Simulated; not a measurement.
# How the lattice of ThSb takes up heat

ThSb, cubic, space group Fm3̄m (No. 225), with a = 6.318 Å. The phonons behind the curve were computed with PBEsol from force constants that density-functional perturbation theory gave on 4 × 4 × 4 wavevectors (a plane-wave cutoff of 420 eV and 12 × 12 × 12 k-points).

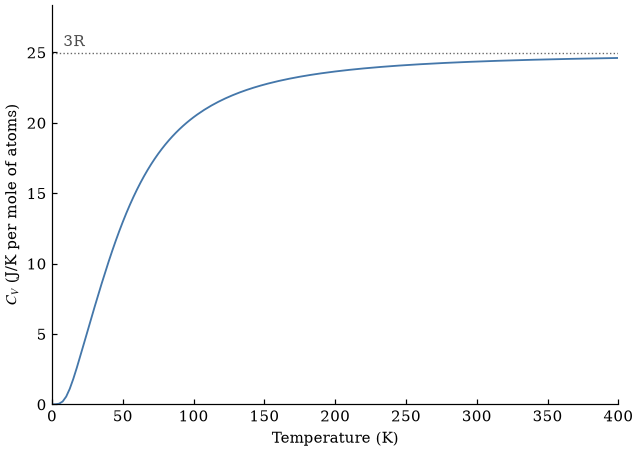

At 300 K the heat capacity is 24.4 J/K per mole of atoms, 98 % of the classical 3R = 24.9. Half of 3R is reached at 48 K and 90 % at 141 K. The highest phonon frequency is 159 cm⁻¹, which corresponds to 229 K: far below that temperature the stiffest modes are hardly excited. All of this is harmonic, at constant volume.

Measured cost: 4.9 min on 8 threads of Arm Neoverse V1, shared host (DFPT phonons, PBEsol, ThSb, 2 atoms, k-mesh 12×12×12, cutoff 420 eV, q-mesh 4×4×4).
